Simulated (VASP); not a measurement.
## BaTiO3: structure and properties in VASP

How well does r2SCAN reproduce what experiment finds for BaTiO3? The cell is relaxed first, and properties follow on it. The steps: relaxing cell and atoms (r2SCAN), second relaxation, density, ELF and potential (r2SCAN), band structure (r2SCAN), total and projected DOS (r2SCAN), vibrations at Γ (r2SCAN), independent-particle dielectric function (r2SCAN), optical spectrum (r2SCAN), bands along the symmetry lines (r2SCAN + SOC), band structure (HSE06) and band structure (TB-mBJ). Left out of this account: 1 further run (core levels: core levels are not valid at this level). The start is a cell from a database of measured crystal structures.

Main program and level: VASP 6.6.1; r2SCAN; plane waves and PAW (Ba_sv, Ti_sv, O), in the first sound run; inputs show where later runs differ.

**Measured values to reproduce.**

For BaTiO3, tetragonal perovskite (undoped calcined powder, 300 K), “Bandgap Narrowing of BaTiO3-Based Ferroelectric Oxides through Cobalt Doping for Photovoltaic Applications” (2023, pmc:10745005) gives, by powder XRD, Rietveld refinement: lattice constant a (a = b, x = 0) 3.9943 ± 0.001 Å.

### 1. The structure

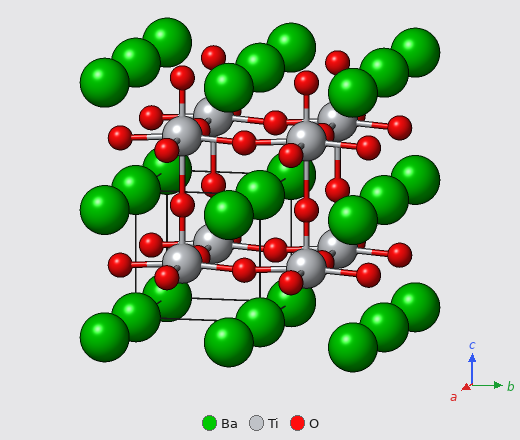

Start, viewed slightly off an axis; barium green, titanium light grey, oxygen red. 2×2×2 cells are drawn. Some periodic images of atoms are drawn too.

Structure file:

```xyz
5
Lattice="3.9905 0.0000 0.0000 0.0000 3.9905 0.0000 0.0000 0.0000 4.0230" Properties=species:S:1:pos:R:3 pbc="T T T"
Ba    0.0000    0.0000    0.0000
Ti    1.9952    1.9952    2.1000
O     1.9952    1.9952    3.9385
O     1.9952    0.0000    1.9632
O     0.0000    1.9952    1.9632
```

### 2. Relaxing cell and atoms (r2SCAN)

Properties are meant for the cell that this level of theory prefers, so cell and atoms are relaxed first (ISIF = 3) until forces and stress are small; EDIFFG sets the threshold. r2SCAN adds the kinetic-energy density, costs more than a GGA and is run with LASPH.

INCAR reads:

```
SYSTEM = BaTiO3
PREC = Accurate
ENCUT = 520
EDIFF = 1E-06
NELM = 100
ISMEAR = 0
SIGMA = 0.05
LREAL = .FALSE.
ALGO = Normal
METAGGA = R2SCAN
LASPH = .TRUE.
NBANDS = 26
LORBIT = 11
LWAVE = .FALSE.
LCHARG = .FALSE.
KPAR = 4
IBRION = 2
NSW = 60
ISIF = 3
EDIFFG = -0.01
```

POSCAR reads:

```
BaTiO3
1.0
    3.9904800000      0.0000000000      0.0000000000
    0.0000000000      3.9904800000      0.0000000000
    0.0000000000      0.0000000000      4.0230300000
Ba Ti O
1 1 3
Direct
    0.0000000000      0.0000000000      0.0000000000
    0.5000000000      0.5000000000      0.5220000000
    0.5000000000      0.5000000000      0.9790000000
    0.5000000000      0.0000000000      0.4880000000
    0.0000000000      0.5000000000      0.4880000000
```

KPOINTS reads:

```
Automatic mesh
0
Gamma
5 5 5
0 0 0
```

The projector-augmented-wave data sets are Ba_sv, Ti_sv and O (PBE family, release 64).

Launch:

```sh
$ mpirun -np 4 vasp_std
```

What it wrote:

```text
[banner, memory and clock lines left out]
running    4 mpi-ranks, on    1 nodes
 distrk:  each k-point on    1 cores,    4 groups
 distr:  one band on    1 cores,    1 groups

 POSCAR found type information on POSCAR BaTiO
 POSCAR found :  3 types and       5 ions
|                                                                             |
|               ----> ADVICE to this user running VASP <----                  |
|                                                                             |
|     You enforced a specific xc type in the INCAR file but a different       |
|     [... a line on the potential file left out ...]
|     I HOPE YOU KNOW WHAT YOU ARE DOING!                                     |
|                                                                             |

 LDA part: xc-table for (None), standard interpolation
 POSCAR, INCAR and KPOINTS ok, starting setup
 FFT: planning ... GRIDC
 FFT: planning ... GRID_SOFT
 FFT: planning ... GRID
 WAVECAR not read
 entering main loop
       N       E                     dE             d eps       ncg     rms          rms(c)
DAV:   1     0.417779248604E+03    0.41778E+03   -0.21595E+04   936   0.171E+03
DAV:   2    -0.423255585374E+02   -0.46010E+03   -0.44549E+03  1042   0.470E+02
DAV:   3    -0.945531722133E+02   -0.52228E+02   -0.51854E+02  1322   0.150E+02
DAV:   4    -0.969671489411E+02   -0.24140E+01   -0.24093E+01  1384   0.293E+01
DAV:   5    -0.970438374147E+02   -0.76688E-01   -0.76659E-01  1334   0.402E+00    0.234E+01
DAV:   6    -0.735266551054E+02    0.23517E+02   -0.43697E+01  1378   0.748E+01    0.674E+00
DAV:   7    -0.741911368459E+02   -0.66448E+00   -0.48787E+00  1164   0.137E+01    0.508E+00
DAV:   8    -0.742156546079E+02   -0.24518E-01   -0.40772E-01  1182   0.509E+00    0.173E+00
DAV:   9    -0.742451589192E+02   -0.29504E-01   -0.98650E-02  1270   0.223E+00    0.659E-01
DAV:  10    -0.742459649040E+02   -0.80598E-03   -0.59076E-02  1016   0.138E+00    0.426E-01
DAV:  11    -0.742451387811E+02    0.82612E-03   -0.26180E-02  1338   0.145E+00    0.316E-01
DAV:  12    -0.742437188888E+02    0.14199E-02   -0.56584E-03  1392   0.696E-01    0.552E-02
DAV:  13    -0.742437298966E+02   -0.11008E-04   -0.22082E-04  1100   0.120E-01    0.378E-02
DAV:  14    -0.742437074875E+02    0.22409E-04   -0.14729E-04  1166   0.952E-02    0.161E-02
DAV:  15    -0.742437040903E+02    0.33972E-05   -0.19905E-05  1216   0.459E-02    0.407E-03
DAV:  16    -0.742437042253E+02   -0.13500E-06   -0.90206E-07   710   0.769E-03
   1 F= -.74243704E+02 E0= -.74243704E+02  d E =-.742437E+02
 curvature:   0.00 expect dE= 0.000E+00 dE for cont linesearch  0.000E+00
 trial: gam= 0.00000 g(F)=  0.534E-02 g(S)=  0.432E-01 ort = 0.000E+00 (trialstep = 0.100E+01)
 search vector abs. value=  0.486E-01
 bond charge predicted
       N       E                     dE             d eps       ncg     rms          rms(c)
DAV:   1    -0.744752935065E+02   -0.23159E+00   -0.93782E+00  1030   0.339E+01    0.425E+00
DAV:   2    -0.742777394796E+02    0.19755E+00   -0.93667E-01  1074   0.857E+00    0.165E+00
DAV:   3    -0.742408276644E+02    0.36912E-01   -0.24125E-01  1092   0.306E+00    0.391E-01
DAV:   4    -0.742409991229E+02   -0.17146E-03   -0.36866E-02  1264   0.110E+00    0.335E-01
DAV:   5    -0.742414597363E+02   -0.46061E-03   -0.25623E-03  1346   0.439E-01    0.191E-01
DAV:   6    -0.742429464519E+02   -0.14867E-02   -0.45103E-03  1522   0.324E-01    0.129E-01
DAV:   7    -0.742432360323E+02   -0.28958E-03   -0.36208E-04  1226   0.121E-01    0.461E-02
DAV:   8    -0.742432671099E+02   -0.31078E-04   -0.14261E-04  1364   0.698E-02    0.870E-03
DAV:   9    -0.742432657747E+02    0.13352E-05   -0.84331E-06  1180   0.195E-02    0.286E-03
DAV:  10    -0.742432661219E+02   -0.34722E-06   -0.36668E-07   584   0.515E-03
   2 F= -.74243266E+02 E0= -.74243266E+02  d E =0.438103E-03
[... from here on, the cycles between the ionic steps are left out ...]
   3 F= -.74255391E+02 E0= -.74255391E+02  d E =-.116869E-01
   4 F= -.74258109E+02 E0= -.74258109E+02  d E =-.271775E-02
   5 F= -.74259152E+02 E0= -.74259152E+02  d E =-.376093E-02
   6 F= -.74260618E+02 E0= -.74260618E+02  d E =-.146570E-02
   7 F= -.74261292E+02 E0= -.74261292E+02  d E =-.213960E-02
   8 F= -.74262198E+02 E0= -.74262198E+02  d E =-.906162E-03
   9 F= -.74262211E+02 E0= -.74262211E+02  d E =-.919291E-03
  10 F= -.74262111E+02 E0= -.74262111E+02  d E =0.998582E-04
  11 F= -.74262272E+02 E0= -.74262272E+02  d E =-.606439E-04
  12 F= -.74262268E+02 E0= -.74262268E+02  d E =-.568151E-04
  13 F= -.74262269E+02 E0= -.74262269E+02  d E =-.579969E-04
  14 F= -.74262270E+02 E0= -.74262270E+02  d E =-.591441E-04
  15 F= -.74262271E+02 E0= -.74262271E+02  d E =-.596642E-04
  16 F= -.74262271E+02 E0= -.74262271E+02  d E =-.599451E-04
 curvature:  -0.25 expect dE=-0.390E-05 dE for cont linesearch -0.244E-06
 ZBRENT: accuracy reached
 trial: gam=-0.02214 g(F)=  0.153E-04 g(S)=  0.318E-06 ort = 0.173E-04 (trialstep = 0.122E+01)
 search vector abs. value=  0.150E-04
 bond charge predicted
       N       E                     dE             d eps       ncg     rms          rms(c)
DAV:   1    -0.742622639636E+02    0.70604E-05   -0.23809E-03  1108   0.680E-01    0.134E-02
DAV:   2    -0.742622828040E+02   -0.18840E-04   -0.14667E-04   946   0.921E-02    0.832E-03
DAV:   3    -0.742622834243E+02   -0.62029E-06   -0.64316E-06  1276   0.180E-02
  17 F= -.74262283E+02 E0= -.74262283E+02  d E =-.125894E-04
 trial-energy change:   -0.000013  1 .order   -0.000013   -0.000019   -0.000007
 step:   1.9449(harm=  1.9449)  dis= 0.00127  next Energy=   -74.262286 (dE=-0.148E-04)
 reached required accuracy - stopping structural energy minimisation
```

Elapsed: 4.6 min, on 4 MPI ranks of Intel Xeon Platinum 8488C (Sapphire Rapids), shared host; peak memory 0.81 GiB; 18 min of CPU time.

Lines that name or quote the potential files are left out of all logs, and their timing lines are given in words.

OUTCAR, selected parts (step 2):

```text
ion  position               nearest neighbor table
   1  0.000  0.000  0.000-   4 2.80   5 2.80   5 2.80   4 2.80   3 2.82   3 2.82   3 2.82   3 2.82
                             4 2.87   5 2.87   4 2.87   5 2.87   2 3.41   2 3.41   2 3.41   2 3.41
   2  0.500  0.500  0.522-   3 1.84   4 2.00   5 2.00   4 2.00   5 2.00   3 2.18   1 3.41   1 3.41
                             1 3.41   1 3.41   1 3.52   1 3.52   1 3.52   1 3.52
   3  0.500  0.500  0.979-   2 1.84   2 2.18   1 2.82   1 2.82   1 2.82   1 2.82
   4  0.500  0.000  0.488-   2 2.00   2 2.00   1 2.80   1 2.80   1 2.87   1 2.87
   5  0.000  0.500  0.488-   2 2.00   2 2.00   1 2.80   1 2.80   1 2.87   1 2.87

  LATTYP: Found a simple tetragonal cell.
 ALAT       =     3.9904800000
 C/A-ratio  =     1.0081569135

 Subroutine GETGRP returns: Found  8 space group operations
 (whereof  8 operations were pure point group operations)

The static configuration has the point symmetry C_4v.

 Found     18 irreducible k-points:

   k-points           NKPTS =     18   k-points in BZ     NKDIM =     18   number of bands    NBANDS=     26

   dimension x,y,z NGX =    30 NGY =   30 NGZ =   30
   dimension x,y,z NGXF=    60 NGYF=   60 NGZF=   60

   ENCUT  =  520.0 eV  38.22 Ry    6.18 a.u.   7.42  7.42  7.48*2*pi/ulx,y,z

   NELECT =      40.0000    total number of electrons

 k-points in reciprocal lattice and weights: Automatic mesh
   0.00000000  0.00000000  0.00000000       0.008
   0.20000000  0.00000000  0.00000000       0.032
   0.40000000  0.00000000  0.00000000       0.032
   0.20000000  0.20000000  0.00000000       0.032
   0.40000000  0.20000000  0.00000000       0.064
   0.40000000  0.40000000  0.00000000       0.032
   0.00000000  0.00000000  0.20000000       0.016
   0.20000000  0.00000000  0.20000000       0.064
   0.40000000  0.00000000  0.20000000       0.064
[...]
0.40000000  0.20000000  0.40000000       0.128
   0.40000000  0.40000000  0.40000000       0.064

 average (electrostatic) potential at core
       1 -38.2578       2 -81.6507       3 -73.6542       4 -73.3952       5 -73.3952

 E-fermi :   3.6869

 k-point     1 :       0.0000    0.0000    0.0000
  band No.  band energies     occupation
    ...
     16       1.9701      2.00000
     17       2.2335      2.00000
     18       2.8274      2.00000
     19       3.0307      2.00000
     20       3.0307      2.00000
     21       5.6976      0.00000
     22       6.1324      0.00000
     23       6.1324      0.00000
     24       7.8045      0.00000
     25       7.9727      0.00000
    ...

 k-point     2 :       0.2000    0.0000    0.0000
  band No.  band energies     occupation
    ...
     16       1.7313      2.00000
     17       2.0419      2.00000
     18       2.3600      2.00000
     19       2.6763      2.00000
     20       2.7804      2.00000
     21       6.1417      0.00000
     22       6.3731      0.00000
     23       6.4292      0.00000
     24       7.9272      0.00000
     25       8.7220      0.00000
    ...

 k-point     3 :       0.4000    0.0000    0.0000
  band No.  band energies     occupation
    ...
     16       1.5868      2.00000
     17       1.6156      2.00000
     18       1.8567      2.00000
     19       2.2351      2.00000
     20       2.3999      2.00000
     21       6.2198      0.00000
     22       7.2268      0.00000
     23       7.2643      0.00000
     24       7.8992      0.00000
     25       9.4937      0.00000
    ...

  Total        0.0068149      0.0068149     -0.0123303      0.0000000      0.0000000      0.0000000
  in kB        0.1667365      0.1667365     -0.3016789      0.0000000      0.0000000      0.0000000
  external PRESSURE =       0.0105981 kB  Pullay stress =       0.0000000 kB

  energy-cutoff  :      520.00
  volume of cell :       65.48
      direct lattice vectors                 reciprocal lattice vectors
     3.987386925  0.000000000  0.000000000     0.250790811  0.000000000  0.000000000
     0.000000000  3.987386925 -0.000000000     0.000000000  0.250790811  0.000000000
     0.000000000 -0.000000000  4.118710171     0.000000000  0.000000000  0.242794457

 POSITION                                       TOTAL-FORCE (eV/Angst)
 -----------------------------------------------------------------------------------
      0.00000     -0.00000      0.02747         0.000000     -0.000000      0.005223
      1.99369      1.99369      2.16307         0.000000      0.000000     -0.002487
      1.99369      1.99369      3.99798         0.000000      0.000000     -0.002450
      1.99369     -0.00000      2.00676         0.000000      0.000000     -0.000143
      0.00000      1.99369      2.00676         0.000000      0.000000     -0.000143
 -----------------------------------------------------------------------------------
    total drift:                                0.000000      0.000000      0.010447

  FREE ENERGIE OF THE ION-ELECTRON SYSTEM (eV)
  ---------------------------------------------------
  free  energy   TOTEN  =       -74.2622834243 eV

  energy  without entropy=      -74.2622834243  energy(sigma->0) =      -74.26228342

 reached required accuracy - stopping structural energy minimisation

 total charge
# of ion       s       p       d       tot
------------------------------------------
    1        2.017   5.666   0.293   7.975
    2        2.213   6.267   1.687  10.167
    3        1.573   3.492   0.000   5.065
    4        1.567   3.496   0.000   5.063
    5        1.567   3.496   0.000   5.063
--------------------------------------------------
tot          8.938  22.417   1.980  33.334

[... 3 further parts left out ...]
```

The gap is read on the k-mesh alone, so it is an upper bound where the band edges lie off the mesh. Harder data sets than Ba_sv exist (the GW ones), and pressures, volumes and forces can shift noticeably with them. The PAW data sets were made with PBE, which is usual practice but a small mismatch for other functionals. The run keeps the 8 symmetry operations of its start, so it cannot find a distortion of lower symmetry.

Step by step:

```
step  energy less that of the first step (eV)  largest force (eV/Å)  pressure (GPa)  volume (Å³)
   1                                   0.0000                0.2894            2.83        64.06
   2                                   0.0004                0.3900           -3.19        66.18
   3                                  -0.0117                0.1931           -0.25        65.09
   4                                  -0.0144                0.1297           -0.04        65.08
   5                                  -0.0154                0.1450            0.21        65.06
   6                                  -0.0169                0.0913            0.09        65.23
   7                                  -0.0176                0.0814           -0.02        65.42
   8                                  -0.0185                0.0183           -0.17        65.54
   9                                  -0.0185                0.0186           -0.20        65.56
  10                                  -0.0184                0.0318            0.38        65.37
  11                                  -0.0186                0.0165            0.11        65.48
  12                                  -0.0186                0.0165           -0.02        65.51
  13                                  -0.0186                0.0153           -0.02        65.50
  14                                  -0.0186                0.0148            0.00        65.49
  15                                  -0.0186                0.0143           -0.02        65.49
  16                                  -0.0186                0.0141           -0.01        65.49
  17                                  -0.0186                0.0052            0.00        65.48
```

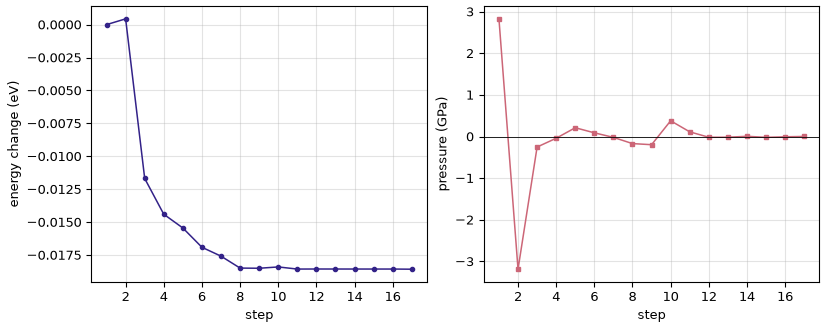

Energy and pressure along the relaxation.

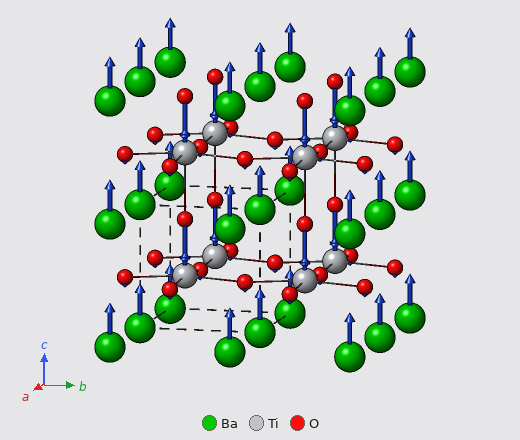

Displacements in the relaxation, exaggerated, measured against the changing cell; the longest in the cell stands for 0.03 Å. 2×2×2 cells are drawn. Some periodic images of atoms are drawn too.

```
conventional cell, symmetrised  before  after  change
                         a (Å)   3.990  3.987  -0.1 %
                         b (Å)   3.990  3.987  -0.1 %
                         c (Å)   4.023  4.119  +2.4 %
              volume (Å³/atom)   12.81  13.10  +2.2 %
```

The atoms that moved most (Å, as changes of fractional coordinates times the final cell):

```
atom     dx     dy      dz  length
  O3  0.000  0.000  -0.034   0.034
 Ba1  0.000  0.000   0.027   0.027
 Ti2  0.000  0.000   0.013   0.013
```

Final coordinates:

```
Ba Ti O
1.0
     3.98739    0.00000    0.00000
     0.00000    3.98739    0.00000
     0.00000    0.00000    4.11871
Ba Ti O
1 1 3
Direct
  0.00000 0.00000 0.00667
  0.50000 0.50000 0.52518
  0.50000 0.50000 0.97069
  0.50000 0.00000 0.48723
  0.00000 0.50000 0.48723
```

A gap read on the k-mesh alone can miss the band edges.

Numbers from this step:

```yaml
electrons: 40
bands: 26
irreducible_k_points: 18
symmetry_operations: 8
free_energy_toten: -74.2623 eV
fermi_energy: 3.687 eV
pressure: 0.001060 GPa
metallic: no
valence_top_at_k: 0.4, 0.4, 0.2
conduction_bottom_at_k: 0, 0, 0
least_direct_gap_at_k: 0, 0, 0
scf_cycles_over_all_ionic_steps: 106
gap_on_the_k_mesh: 2.369 eV
least_direct_gap_on_the_k_mesh: 2.667 eV
```

It ends with a largest force of 0.005 eV/Å and a pressure of 0.00 GPa. The volume lies +2.2 % from that of the database's start.

(Part 1 of 7 ends here.)

[Lines on the potential files, build, host, timing and source positions are cut from VASP's logs without a mark.]

[Logs are printed without paths, hosts, clocks, repeated set-up lines and the standing remarks that a program may print on its own settings, such as how far it seeks lower states.]

[Hosts, paths, dates, database ids (printed as entryN), source tags and the programs' standing remarks are cut or masked in the printed files.]

[A measured line is paired with the nearest computed mode of its activity, which favours agreement.]

[In band tables of VASP the shares of atoms and orbitals are scaled to a sum of 1 inside the atoms' spheres.]
